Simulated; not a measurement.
## Al12Si: geometry relaxation (part 1 of 2)

- system: Al12Si (slab, 13 atoms in the cell)
- method: DFT, PBE, plane waves, PAW, no spin polarisation

The structure derives from an entry of the Crystallography Open Database. The input holds or restrains some coordinates. Forces given for the steps count only the free coordinates.

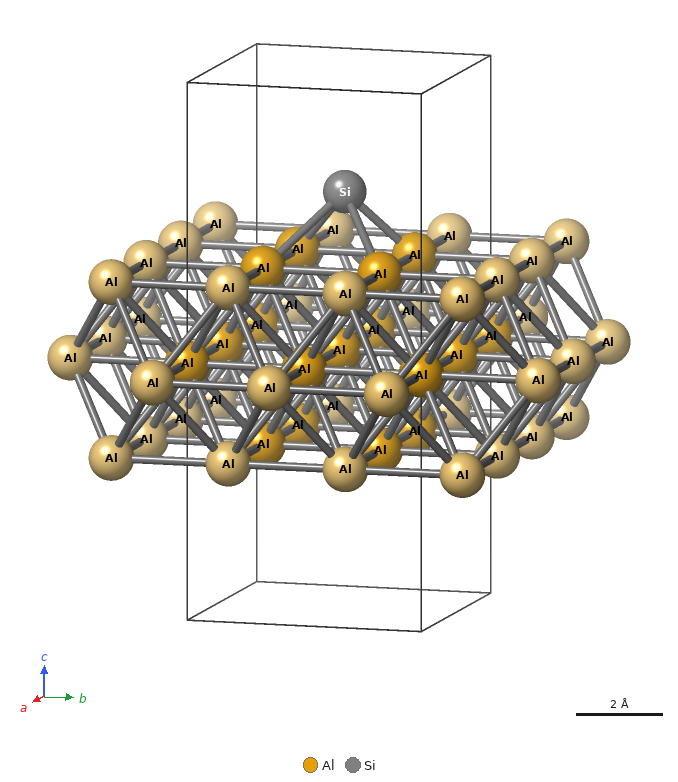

Fig. 1: The input geometry (ball-and-stick view of the cell of the calculation, with the vacuum cut short, seen slightly off an axis; neighbours outside the cell are drawn fainter). An atom can appear more than once, as a periodic image. Near neighbours in the periodic cell (some may lie outside the picture): Al has 8 Al at 2.86 to 2.90 Å; Al has 12 Al at 2.86 to 2.91 Å; Al has 8 Al at 2.86 to 2.91 Å and 1 Si at 2.34 to 2.86 Å; Si has 4 Al at 2.34 to 2.86 Å.

### The input
```yaml
crystal:
  lattice:
    - [5.7143028096, 0.0, 0.0]
    - [0.0, 5.7143028096, 0.0]
    - [0.0, 0.0, 19.6750228547]
  atoms:
    - { symbol: Al, position: [0.25, 0.25, 0.2033034487] }
    - { symbol: Al, position: [0.25, 0.75, 0.2033034487] }
    - { symbol: Al, position: [0.75, 0.25, 0.2033034487] }
    - { symbol: Al, position: [0.75, 0.75, 0.2033034487] }
    - { symbol: Al, position: [0.0, 0.0, 0.3092772455] }
    - { symbol: Al, position: [0.0, 0.5, 0.3092772455] }
    - { symbol: Al, position: [0.5, 0.0, 0.3092772455] }
    - { symbol: Al, position: [0.5, 0.5, 0.3092772455] }
    - { symbol: Al, position: [0.25, 0.25, 0.4155025849] }
    - { symbol: Al, position: [0.25, 0.75, 0.4155025849] }
    - { symbol: Al, position: [0.75, 0.25, 0.4155025849] }
    - { symbol: Al, position: [0.75, 0.75, 0.4155025849] }
    - { symbol: Si, position: [0.4166666667, 0.5, 0.4962311667] }
basis:
  ecutwfc: 420
kpoints:
  mp_grid: { grid: [5, 5, 1], shift: [0.5, 0.5, 0.0] }
hamiltonian:
  xc: pbe
scf:
  occupations: { method: tetrahedron_uncorrected }
  initial_density: { chi_scale: 0.0 }
output:
  forces: true
  eigenvalues: true
relax:
  adjacent_minimum: "off"
  f_tol: 0.025
  max_steps: 16
  constraints:
    - { sites: [0, 1, 2, 3, 4, 5, 6, 7, 8, 9, 10, 11] }
    - { sites: [12], fix: xy }
efield:
  axis: 3
  dipole_correction: true
  ramp_width: 0.04
```

Run on 4 threads of Arm Neoverse V2, 24 GiB of memory available, shared host.

Launched with:
```bash
dft run input.yaml --threads 4 --pin off --max-ram 12288MiB --backend cpu --events-out ev --progress --plain --runs-dir out
```

### What the program printed
```
Warning: relax: with tetrahedron occupations the Hellmann–Feynman forces and the energy need not agree along the walk (scf.occupations.method in the input reference, under Limitations); prefer a smearing scheme for the relaxation and re-run the relaxed geometry with tetrahedron occupations for the final energies/DOS
band count auto-derived: 34 (N_el = 40.0; filled up to band 20; 33 by the electrons, moments and atoms)
Engine: dft, aarch64-unknown-linux-gnu
Pseudopotentials: kind: paw
Pseudopotential: Al, paw, valence charge 3, recommended cutoff 420 eV (normal), Al.paw
Pseudopotential: Si, paw, valence charge 4, recommended cutoff 420 eV (normal), Si.paw
Functional definition: PBE
  parameter kappa = 0.804
  parameter beta = 0.06672455060314922
  exchange = pbe_x(kappa = kappa, mu = beta*pi^2/3)
  correlation = pbe_c(beta = beta)
Crystal: 13 atoms, lattice volume = 642.454 Å³
Basis set: ecut = 420 eV, 12653 PW (Γ), exchange–correlation on 80×80×270 points (8 copies of the dense FFT grid, shifted against one another)
Bands: 34, of which v1, the nominal top of the filled ones, is band 20 counted from 1 (19 counted from 0)
Symmetry: 2 space group operations
Space group: Pm (ITA 6), of the structure as read, at distance tolerance 8.6e-5 Å
k-points: 9 of 25 (time reversal used)
Non-local potential: Al, projectors of the file, l = 0: 2, l = 1: 2, l = 2: 1
Non-local potential: Si, projectors of the file, l = 0: 2, l = 1: 2, l = 2: 2
PAW form: soft (Blöchl's): semilocal exchange-correlation on the pseudo side does not see the compensation charge
PAW one-centre angular grid: Al, 110 points (default); XC on 64 Gauss nodes
PAW one-centre angular grid: Si, 110 points (default); XC on 64 Gauss nodes
Initial density: superposition of atomic densities (chi_scale 0, normalization cell)
Initial wavefunctions: pseudopotential atomic-orbital guess
Functional: x = pbe(κ = 0.804, μ = 0.2195149727645171), c = pbe(β = 0.06672455060314922)
SCF iter   1: F=—  HF=-7082.950125 eV  |F-HF|=—  |Δ(HF+E_count)|=         —  Δρ=1.75e-2  dr2=1.11e1  ethr=3.10e-3  p=-0.009 e·Å  D=-2.49e-3 V/Å  ΔV_dip=0.05 eV  dr2_dipole=2.06e-1  V_vac-E_F(+/−)=6.42/6.37 eV  ⟨swp⟩=8.6  Hψ=1785  notcnv=0  defer=22
efield: sawtooth ramp at fractional position 0.8298 (placed from the atoms, in the widest stretch of the axis that holds none; the zero of the levels goes with the place), width 0.0400; the density the first Hamiltonian is built on has a dipole p = -0.009 e·Å; the dipole correction subtracts the counter field D = -2.49e-3 V/Å, which shifts the + side's vacuum level by +0.05 eV against the − side's; the planar-averaged density in the ramp window peaks in size at 6.0e-7 e/Å³
preconditioner: auto → none  [metal: no gap  n_scr=66 (ndim 8)  ℏωp=9.3 eV  f_vac=0.478  sad-step TF]
SCF iter   2: F=—  HF=-7081.687930 eV  |F-HF|=—  |Δ(HF+E_count)|=    1.26e0  Δρ=1.01e-2  dr2=4.09e0  ethr=3.10e-3  p=-0.010 e·Å  D=-2.72e-3 V/Å  ΔV_dip=0.05 eV  dr2_dipole=1.71e-2  V_vac-E_F(+/−)=6.34/6.29 eV  ⟨swp⟩=2.3  Hψ=500  notcnv=0  defer=57  κ⁻¹=1.0e0(r=1)
SCF iter   3: F=—  HF=-7082.829125 eV  |F-HF|=—  |Δ(HF+E_count)|=    1.14e0  Δρ=1.30e-2  dr2=3.24e1  ethr=3.10e-3  p=0.336 e·Å  D=9.46e-2 V/Å  ΔV_dip=-1.86 eV  dr2_dipole=1.61e1  V_vac-E_F(+/−)=3.77/5.63 eV  ⟨swp⟩=5.2  Hψ=876  notcnv=0  defer=60  κ⁻¹=3.8e-2(r=2)
SCF iter   4: F=—  HF=-7080.985374 eV  |F-HF|=—  |Δ(HF+E_count)|=    1.84e0  Δρ=3.75e-3  dr2=9.78e-1  ethr=3.10e-3  p=-0.108 e·Å  D=-3.03e-2 V/Å  ΔV_dip=0.60 eV  dr2_dipole=2.97e-1  V_vac-E_F(+/−)=5.25/4.65 eV  ⟨swp⟩=4.0  Hψ=515  notcnv=0  defer=56  κ⁻¹=1.3e-3(r=3)
SCF iter   5: F=—  HF=-7080.934245 eV  |F-HF|=—  |Δ(HF+E_count)|=   5.11e-2  Δρ=2.09e-3  dr2=2.63e-1  ethr=2.45e-3  p=-0.067 e·Å  D=-1.90e-2 V/Å  ΔV_dip=0.37 eV  dr2_dipole=8.96e-4  V_vac-E_F(+/−)=5.13/4.76 eV  ⟨swp⟩=2.1  Hψ=400  notcnv=0  defer=51  κ⁻¹=1.0e-3(r=4)
SCF iter   6: F=—  HF=-7080.905473 eV  |F-HF|=—  |Δ(HF+E_count)|=   2.88e-2  Δρ=8.69e-4  dr2=1.60e-2  ethr=6.58e-4  p=-0.064 e·Å  D=-1.79e-2 V/Å  ΔV_dip=0.35 eV  dr2_dipole=2.28e-5  V_vac-E_F(+/−)=4.88/4.53 eV  ⟨swp⟩=2.2  Hψ=457  notcnv=0  defer=51  κ⁻¹=2.0e-4(r=5)
SCF iter   7: F=—  HF=-7080.902966 eV  |F-HF|=—  |Δ(HF+E_count)|=   2.51e-3  Δρ=2.87e-4  dr2=1.59e-3  ethr=4.01e-5  p=-0.079 e·Å  D=-2.21e-2 V/Å  ΔV_dip=0.44 eV  dr2_dipole=4.79e-5  V_vac-E_F(+/−)=4.81/4.38 eV  ⟨swp⟩=2.8  Hψ=510  notcnv=0  defer=51  κ⁻¹=5.2e-5(r=6)
SCF iter   8: F=—  HF=-7080.902718 eV  |F-HF|=—  |Δ(HF+E_count)|=   2.48e-4  Δρ=1.13e-4  dr2=2.05e-4  ethr=3.98e-6  p=-0.075 e·Å  D=-2.11e-2 V/Å  ΔV_dip=0.41 eV  dr2_dipole=6.91e-6  V_vac-E_F(+/−)=4.79/4.37 eV  ⟨swp⟩=2.6  Hψ=519  notcnv=0  defer=51  κ⁻¹=5.7e-6(r=7)
SCF iter   9: F=—  HF=-7080.902705 eV  |F-HF|=—  |Δ(HF+E_count)|=   1.33e-5  Δρ=4.32e-5  dr2=3.92e-5  ethr=5.12e-7  p=-0.076 e·Å  D=-2.13e-2 V/Å  ΔV_dip=0.42 eV  dr2_dipole=8.91e-7  V_vac-E_F(+/−)=4.79/4.37 eV  ⟨swp⟩=2.8  Hψ=516  notcnv=0  defer=51  κ⁻¹=8.6e-7(r=8)
SCF iter  10: F=-7080.902697 eV  HF=-7080.902702 eV  |F-HF|=5.10e-6  |Δ(HF+E_count)|=   2.18e-6  Δρ=2.13e-5  dr2=9.57e-6  ethr=3.91e-8  p=-0.076 e·Å  D=-2.15e-2 V/Å  ΔV_dip=0.42 eV  dr2_dipole=1.55e-8  V_vac-E_F(+/−)=4.79/4.37 eV  ⟨swp⟩=5.0  Hψ=1035  notcnv=0
SCF 1 converged in 10 iterations: F = -7080.902697 eV  dr2 = 9.57e-6
  greatest PAW one-centre occupation: 0.707 electrons in one spin orbital (limit 2), on the Si atom at site 12 (counted from 0), in its partial waves of l = 0
relax step   1: F+E_penalty+E_count = -7080.90269735 eV  Δ(F+E_penalty+E_count) = +0.000e0 eV  max|allowed force component| = 1.160e0 eV/Å  Δτ_max = 0.0000 Å  (10 SCF iters, dr2 threshold 1.56e-5 eV, accepted)
Initial density: handed on by an earlier stage of this run
Initial wavefunctions: those handed on with the density
iter 1 solved again at ethr=6.98e-5 eV; its pass at ethr=3.10e-3 eV (dr2=2.79e-2 eV) is discarded
SCF iter   1: F=—  HF=-7080.981903 eV  |F-HF|=—  |Δ(HF+E_count)|=         —  Δρ=1.01e-3  dr2=2.59e-2  ethr=6.98e-5  p=-0.076 e·Å  D=-2.15e-2 V/Å  ΔV_dip=0.42 eV  dr2_dipole=4.05e-3  V_vac-E_F(+/−)=4.79/4.37 eV  ⟨swp⟩=2.3  Hψ=1161  notcnv=0  defer=52
efield: sawtooth ramp at fractional position 0.8298 (handed on by an earlier solve), width 0.0400; the density the first Hamiltonian is built on has a dipole p = -0.076 e·Å; the dipole correction subtracts the counter field D = -2.15e-2 V/Å, which shifts the + side's vacuum level by +0.42 eV against the − side's; the planar-averaged density in the ramp window peaks in size at 1.7e-6 e/Å³
preconditioner: auto → none  [metal: no gap  n_scr=66 (ndim 8)  ℏωp=9.3 eV  f_vac=0.499]
SCF iter   2: F=—  HF=-7081.080013 eV  |F-HF|=—  |Δ(HF+E_count)|=   9.81e-2  Δρ=2.99e-3  dr2=1.95e0  ethr=6.48e-5  p=0.008 e·Å  D=2.34e-3 V/Å  ΔV_dip=-0.05 eV  dr2_dipole=1.01e0  V_vac-E_F(+/−)=4.60/4.64 eV  ⟨swp⟩=4.4  Hψ=629  notcnv=0  defer=52  κ⁻¹=1.0e0(r=1)
SCF iter   3: F=—  HF=-7080.978135 eV  |F-HF|=—  |Δ(HF+E_count)|=   1.02e-1  Δρ=3.91e-4  dr2=7.02e-3  ethr=6.48e-5  p=-0.090 e·Å  D=-2.54e-2 V/Å  ΔV_dip=0.50 eV  dr2_dipole=3.30e-3  V_vac-E_F(+/−)=4.87/4.37 eV  ⟨swp⟩=4.3  Hψ=512  notcnv=0  defer=52  κ⁻¹=1.5e-3(r=2)
SCF iter   4: F=—  HF=-7080.977501 eV  |F-HF|=—  |Δ(HF+E_count)|=   6.34e-4  Δρ=2.17e-4  dr2=9.21e-4  ethr=1.75e-5  p=-0.080 e·Å  D=-2.26e-2 V/Å  ΔV_dip=0.45 eV  dr2_dipole=1.70e-5  V_vac-E_F(+/−)=4.83/4.38 eV  ⟨swp⟩=3.3  Hψ=500  notcnv=0  defer=52  κ⁻¹=2.4e-4(r=3)
SCF iter   5: F=—  HF=-7080.977539 eV  |F-HF|=—  |Δ(HF+E_count)|=   3.81e-5  Δρ=1.72e-4  dr2=1.54e-3  ethr=2.30e-6  p=-0.080 e·Å  D=-2.26e-2 V/Å  ΔV_dip=0.45 eV  dr2_dipole=8.77e-7  V_vac-E_F(+/−)=4.84/4.40 eV  ⟨swp⟩=3.2  Hψ=523  notcnv=0  defer=52  κ⁻¹=1.0e-4(r=4)
SCF iter   6: F=—  HF=-7080.977406 eV  |F-HF|=—  |Δ(HF+E_count)|=   1.32e-4  Δρ=9.13e-5  dr2=1.57e-4  ethr=2.30e-6  p=-0.080 e·Å  D=-2.26e-2 V/Å  ΔV_dip=0.44 eV  dr2_dipole=9.72e-7  V_vac-E_F(+/−)=4.83/4.38 eV  ⟨swp⟩=2.3  Hψ=413  notcnv=0  defer=52  κ⁻¹=1.5e-5(r=5)
SCF iter   7: F=-7080.977385 eV  HF=-7080.977391 eV  |F-HF|=6.21e-6  |Δ(HF+E_count)|=   1.55e-5  Δρ=2.55e-5  dr2=9.22e-6  ethr=2.10e-7  p=-0.080 e·Å  D=-2.26e-2 V/Å  ΔV_dip=0.44 eV  dr2_dipole=6.53e-8  V_vac-E_F(+/−)=4.83/4.38 eV  ⟨swp⟩=3.0  Hψ=1172  notcnv=0
SCF 2 converged in 7 iterations: F = -7080.977385 eV  dr2 = 9.22e-6
  greatest PAW one-centre occupation: 0.711 electrons in one spin orbital (limit 2), on the Si atom at site 12 (counted from 0), in its partial waves of l = 0
relax step   2: F+E_penalty+E_count = -7080.97738456 eV  Δ(F+E_penalty+E_count) = -7.469e-2 eV  max|allowed force component| = 4.677e-1 eV/Å  Δτ_max = 0.0925 Å  (7 SCF iters, dr2 threshold 8.41e-5 eV, accepted)
SCF iter   1: F=—  HF=-7080.995996 eV  |F-HF|=—  |Δ(HF+E_count)|=         —  Δρ=7.65e-4  dr2=1.74e-2  ethr=3.66e-4  p=-0.080 e·Å  D=-2.27e-2 V/Å  ΔV_dip=0.45 eV  dr2_dipole=4.17e-3  V_vac-E_F(+/−)=4.82/4.38 eV  ⟨swp⟩=3.9  Hψ=748  notcnv=0  defer=54
efield: sawtooth ramp at fractional position 0.8298 (handed on by an earlier solve), width 0.0400; the density the first Hamiltonian is built on has a dipole p = -0.080 e·Å; the dipole correction subtracts the counter field D = -2.27e-2 V/Å, which shifts the + side's vacuum level by +0.45 eV against the − side's; the planar-averaged density in the ramp window peaks in size at 1.5e-6 e/Å³
preconditioner: auto → none  [metal: no gap  n_scr=66 (ndim 8)  ℏωp=9.3 eV  f_vac=0.497]
SCF iter   2: F=—  HF=-7081.084343 eV  |F-HF|=—  |Δ(HF+E_count)|=   8.83e-2  Δρ=2.84e-3  dr2=1.71e0  ethr=4.36e-5  p=0.006 e·Å  D=1.57e-3 V/Å  ΔV_dip=-0.03 eV  dr2_dipole=9.03e-1  V_vac-E_F(+/−)=4.58/4.62 eV  ⟨swp⟩=4.1  Hψ=678  notcnv=0  defer=58  κ⁻¹=1.0e0(r=1)
SCF iter   3: F=—  HF=-7080.994140 eV  |F-HF|=—  |Δ(HF+E_count)|=   9.02e-2  Δρ=3.59e-4  dr2=5.35e-3  ethr=4.36e-5  p=-0.085 e·Å  D=-2.41e-2 V/Å  ΔV_dip=0.47 eV  dr2_dipole=8.53e-4  V_vac-E_F(+/−)=4.85/4.38 eV  ⟨swp⟩=4.3  Hψ=517  notcnv=0  defer=58  κ⁻¹=1.3e-3(r=2)
SCF iter   4: F=—  HF=-7080.994311 eV  |F-HF|=—  |Δ(HF+E_count)|=   1.71e-4  Δρ=3.29e-4  dr2=7.92e-3  ethr=1.34e-5  p=-0.082 e·Å  D=-2.30e-2 V/Å  ΔV_dip=0.45 eV  dr2_dipole=2.46e-5  V_vac-E_F(+/−)=4.87/4.42 eV  ⟨swp⟩=2.9  Hψ=471  notcnv=0  defer=58  κ⁻¹=5.6e-4(r=3)
SCF iter   5: F=—  HF=-7080.993585 eV  |F-HF|=—  |Δ(HF+E_count)|=   7.26e-4  Δρ=1.41e-4  dr2=4.07e-4  ethr=1.34e-5  p=-0.081 e·Å  D=-2.29e-2 V/Å  ΔV_dip=0.45 eV  dr2_dipole=2.33e-6  V_vac-E_F(+/−)=4.84/4.39 eV  ⟨swp⟩=2.0  Hψ=401  notcnv=0  defer=58  κ⁻¹=5.5e-5(r=4)
SCF iter   6: F=—  HF=-7080.993542 eV  |F-HF|=—  |Δ(HF+E_count)|=   4.31e-5  Δρ=7.19e-5  dr2=5.16e-5  ethr=1.02e-6  p=-0.080 e·Å  D=-2.26e-2 V/Å  ΔV_dip=0.45 eV  dr2_dipole=1.48e-6  V_vac-E_F(+/−)=4.84/4.39 eV  ⟨swp⟩=2.1  Hψ=469  notcnv=0  defer=58  κ⁻¹=1.4e-5(r=5)
SCF iter   7: F=-7080.993535 eV  HF=-7080.993537 eV  |F-HF|=2.41e-6  |Δ(HF+E_count)|=   4.92e-6  Δρ=2.00e-5  dr2=4.40e-6  ethr=3.42e-8  p=-0.081 e·Å  D=-2.27e-2 V/Å  ΔV_dip=0.45 eV  dr2_dipole=7.79e-8  V_vac-E_F(+/−)=4.84/4.39 eV  ⟨swp⟩=3.9  Hψ=1189  notcnv=0
SCF 3 converged in 7 iterations: F = -7080.993535 eV  dr2 = 4.40e-6
  greatest PAW one-centre occupation: 0.714 electrons in one spin orbital (limit 2), on the Si atom at site 12 (counted from 0), in its partial waves of l = 0
relax step   3: F+E_penalty+E_count = -7080.99353450 eV  Δ(F+E_penalty+E_count) = -1.615e-2 eV  max|allowed force component| = 4.326e-3 eV/Å  Δτ_max = 0.0696 Å  (7 SCF iters, dr2 threshold 1.37e-5 eV, accepted)
iter 1 solved again at ethr=1.11e-8 eV; its pass at ethr=3.10e-3 eV (dr2=4.42e-6 eV) is discarded
SCF iter   1: F=—  HF=-7080.993537 eV  |F-HF|=—  |Δ(HF+E_count)|=         —  Δρ=2.00e-5  dr2=4.43e-6  ethr=1.11e-8  p=-0.081 e·Å  D=-2.27e-2 V/Å  ΔV_dip=0.45 eV  dr2_dipole=7.89e-8  V_vac-E_F(+/−)=4.84/4.39 eV  ⟨swp⟩=2.7  Hψ=876  notcnv=0  defer=53
efield: sawtooth ramp at fractional position 0.8298 (handed on by an earlier solve), width 0.0400; the density the first Hamiltonian is built on has a dipole p = -0.081 e·Å; the dipole correction subtracts the counter field D = -2.27e-2 V/Å, which shifts the + side's vacuum level by +0.45 eV against the − side's; the planar-averaged density in the ramp window peaks in size at 1.5e-6 e/Å³
SCF iter   2: F=—  HF=-7080.993537 eV  |F-HF|=—  |Δ(HF+E_count)|=   2.58e-7  Δρ=1.30e-5  dr2=4.62e-6  ethr=1.11e-8  p=-0.080 e·Å  D=-2.26e-2 V/Å  ΔV_dip=0.45 eV  dr2_dipole=8.02e-8  V_vac-E_F(+/−)=4.84/4.39 eV  ⟨swp⟩=3.0  Hψ=543  notcnv=0  defer=53  κ⁻¹=1.0e0(r=1)
SCF iter   3: F=—  HF=-7080.993538 eV  |F-HF|=—  |Δ(HF+E_count)|=   4.87e-7  Δρ=1.28e-5  dr2=2.22e-5  ethr=1.11e-8  p=-0.080 e·Å  D=-2.26e-2 V/Å  ΔV_dip=0.44 eV  dr2_dipole=1.10e-5  V_vac-E_F(+/−)=4.84/4.39 eV  ⟨swp⟩=2.9  Hψ=452  notcnv=0  defer=53  κ⁻¹=1.7e-1(r=2)
SCF iter   4: F=—  HF=-7080.993537 eV  |F-HF|=—  |Δ(HF+E_count)|=   1.05e-6  Δρ=7.09e-6  dr2=1.49e-6  ethr=1.11e-8  p=-0.081 e·Å  D=-2.27e-2 V/Å  ΔV_dip=0.45 eV  dr2_dipole=6.28e-7  V_vac-E_F(+/−)=4.84/4.39 eV  ⟨swp⟩=3.2  Hψ=372  notcnv=0  defer=53  κ⁻¹=5.0e-3(r=3)
SCF iter   5: F=—  HF=-7080.993537 eV  |F-HF|=—  |Δ(HF+E_count)|=   8.41e-8  Δρ=5.61e-6  dr2=1.56e-6  ethr=3.72e-9  p=-0.080 e·Å  D=-2.26e-2 V/Å  ΔV_dip=0.45 eV  dr2_dipole=2.22e-8  V_vac-E_F(+/−)=4.84/4.39 eV  ⟨swp⟩=2.4  Hψ=412  notcnv=0  defer=53  κ⁻¹=2.1e-3(r=4)
SCF iter   6: F=-7080.993537 eV  HF=-7080.993537 eV  |F-HF|=5.62e-8  |Δ(HF+E_count)|=   1.11e-7  Δρ=2.02e-6  dr2=7.95e-8  ethr=2.50e-10  p=-0.080 e·Å  D=-2.26e-2 V/Å  ΔV_dip=0.45 eV  dr2_dipole=5.24e-11  V_vac-E_F(+/−)=4.84/4.39 eV  ⟨swp⟩=4.0  Hψ=1216  notcnv=0
SCF 4 converged in 6 iterations: F = -7080.993537 eV  dr2 = 7.95e-8
relax step   4: F+E_penalty+E_count = -7080.99353653 eV  Δ(F+E_penalty+E_count) = -2.028e-6 eV  max|allowed force component| = 4.419e-3 eV/Å  Δτ_max = 0.0000 Å  (6 SCF iters, accepted)
```

The run behind this (13 atoms in its input) took 12 s (wall time) on 4 threads of Arm Neoverse V2. The machine was shared, and the program was a development build.
